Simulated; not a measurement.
# Predicting a coupling of GdMg2 from a short series in added charge

One exchange coupling of GdMg2 was computed for several values of added charge. Fit a simple law to all rows but one, and predict the row left out.

Method: PBEsol with U = 6 eV on Gd f; plane-wave spin-polarised DFT, collinear, default PAW files, exchange couplings from one run's states.

**1. Set-up**

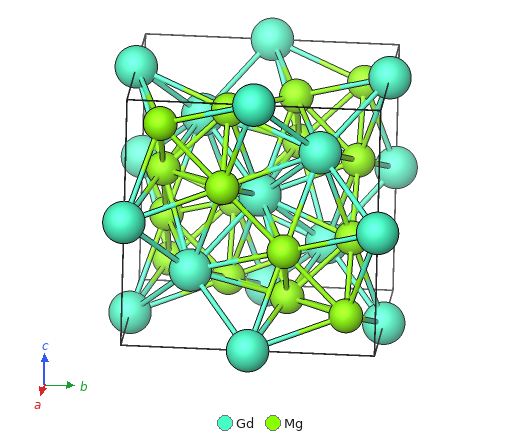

The cell as given, slightly off an axis (gadolinium teal, magnesium green). This picture shows the conventional cell, with its axes. Some periodic images of atoms are drawn too.

**2. The reference run**

File input.yaml:

```yaml
crystal:
  lattice:
    - [0.0, 4.275, 4.275]
    - [4.275, 0.0, 4.275]
    - [4.275, 4.275, 0.0]
  atoms:
    - { symbol: Gd, position: [0.0, 0.0, 0.0], spin: 7.5 }
    - { symbol: Gd, position: [0.25, 0.25, 0.25], spin: 7.5 }
    - { symbol: Mg, position: [0.625, 0.625, 0.625] }
    - { symbol: Mg, position: [0.125, 0.625, 0.625] }
    - { symbol: Mg, position: [0.625, 0.625, 0.125] }
    - { symbol: Mg, position: [0.625, 0.125, 0.625] }
magnetization:
  spin_polarized: true
kpoints:
  mp_grid: { grid: [8, 8, 8] }
  band_path:
    path:
      - [0.0, 0.0, 0.0]
      - [0.5, 0.0, 0.5]
      - [0.625, 0.25, 0.625]
      - [0.375, 0.375, 0.75]
      - [0.0, 0.0, 0.0]
      - [0.5, 0.5, 0.5]
      - [0.5, 0.25, 0.75]
    npoints: 11
hamiltonian:
  xc: pbesol
  hubbard:
    sites: [{ species: Gd, l: f, u_eff: 6.0 }]
    projectors: ortho-atomic
scf:
  occupations: { method: fermi_dirac, width: 0.1 }
  lower_state_search: "off"
output:
  write_bands: true
  eigenstates:
    nscf_kmesh: { grid: [8, 8, 8] }
    top_band: c114
    exchange_couplings: { magnetic: [{ species: Gd }] }
checkpoint:
  read: ground.run
```

Launch:

```bash
dft run input.yaml --threads 4 --pin off --max-ram 8192MiB --backend cpu --events-out ev --progress --plain --runs-dir out
```

Numbers of over 12 decimals in the logs are rounded to 6 here.

The log of the run:

```text
[...]
k-point 1 ↑: bands = [... 34 lower, -0.1230, -0.1204, -0.1204, -0.1203, 2.1334, 6.4180, 6.8979, 6.8979, ... 13 higher]
  k-point 2 ↑: bands = [... 34 lower, -0.1234, -0.1218, -0.1218, -0.1206, 2.4608, 5.4551, 6.6252, 6.6252, ... 13 higher]
  k-point 28 ↓: bands = [... 34 lower, 10.3400, 10.3400, 10.8727, 10.8727, 11.0988, 11.0988, 11.1386, 11.1386, ... 13 higher]
Occupation matrices written to <dir>
[key lines of the parts left out:]
SCF converged after 2 iterations
Magnetization: 16.1930 μB (46.0965 up, 29.9035 down)
Free energy (F): -26104.495125 eV
Fermi energy:    8.290446 eV
```

Wall time 11 min (4 threads of Arm Neoverse V1, shared host); peak memory 3.1 GiB; 43 min of CPU time.

The state is ferromagnetic, the couplings are taken by the formula for constrained moments, and E = −Σ J_ij e_i·e_j over ordered pairs of unit vectors. The series follows the Gd–Gd pairs at 3.70 Å that are the strongest in this run. The other runs add or remove electrons against a uniform background charge and converge the same order anew.

**3. The series**

| added electrons n (a cell) | J (meV) | mean-field temperature (K) | largest moment (μB) | cheapest rotation on the mesh | gap |
| --- | --- | --- | --- | --- | --- |
| -0.5 | 6.081 | 183 | 7.48 | negative | none |
| -0.2 | ? | ? | ? | ? | ? |
| 0 | 7.49 | 228 | 7.53 | not negative | none |
| +0.2 | 7.988 | 245 | 7.54 | not negative | none |

The cheapest rotation is the lowest energy of a small turn of the moments; a negative one marks a state that is not the lowest by its couplings. Wanted: J at added electrons n = -0.2.

**4. The fit**

J follows the band filling; over a short range a straight line is the first thing to try: |J| = a + b n.

| x = n | y = \|J\| | x − x̄ | y − ȳ | fit |
| --- | --- | --- | --- | --- |
| -0.5 | 6.081 | -0.4 | -1.11 | 6.089 |
| 0 | 7.49 | 0.100 | 0.304 | 7.461 |
| 0.2 | 7.988 | 0.3 | 0.802 | 8.009 |

With x̄ = -0.1000 and ȳ = 7.186, least squares gives b = Σ(x − x̄)(y − ȳ)/Σ(x − x̄)² = 2.742 and a = ȳ − b x̄ = 7.461. At x = -0.2 the line gives y = 6.912, so J = 6.91 meV.

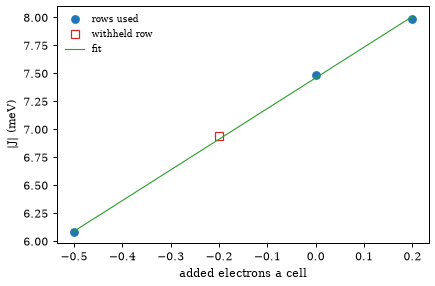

The straight-line fit, with the withheld run beside it.

**5. What came out**

| Item | Value |
| --- | --- |
| J predicted by the fit | 6.91 meV |
| J of the withheld run | 6.95 meV |
| mean-field temperature of the withheld run | 210 K |
| largest moment of the withheld run | 7.51 μB |
| its cheapest rotation and gap | not negative, none |

**Reading.** The fit predicts 6.91 meV, and the withheld run gave 6.95 meV: a miss of under 1 %. The line holds the rows used within 1 % of J. The size of J changes by 2.7 meV for each added electron a cell. In 2 of the 4 runs the program gave no Tyablikov temperature (state not lowest and unstable interpolation). Where the cheapest rotation is negative the state is not the lowest by its own couplings, or nearly so, and the mean-field temperature can be that of another order; the fit is made on J alone.

To bear in mind: Doping is by a uniform background charge. Couplings of f moments are uncertain: rigid ones can be several times the constrained ones, and both can miss. Temperatures are mean-field values for classical spins, which lie above the model's own transition. Against total energies, these couplings put the other orders at 18 meV («antiferro q=(0,0,1/2) +−+−», self-consistent 9.4), 29 meV («antiferro q=(0,1/2,1/2) +−+−», self-consistent 27) and 68 meV («antiferro +−», self-consistent 64) a magnetic atom above «ferro ++» (free energies at a smearing of 0.1 eV; pairs out to 10.5 Å, the last 1 Å of which moves the sums by up to 2.1 meV; q in fractions of the reciprocal vectors of the smallest cell). The cell is a database entry; whether it is the phase that this substance takes at low temperature was not checked, so the results belong to this structure alone. The program's own search for lower states was off in the run that this rests on. The 4f shell is half filled, so it carries no orbital moment to first order.

[Logs and program files are shortened in this print: banners, set-up blocks, solver, clock and traceback lines can be left out without a mark of their own.]

[Logs are printed without paths, hosts, clocks, repeated set-up lines and the standing remarks that a program may print on its own settings, such as how far it seeks lower states.]

[Hosts, paths, dates, database ids (printed as entryN), source tags and the programs' standing remarks are cut or masked in the printed files.]

[Where a cell is said to come from a database of computed structures, the database is the Materials Project.]
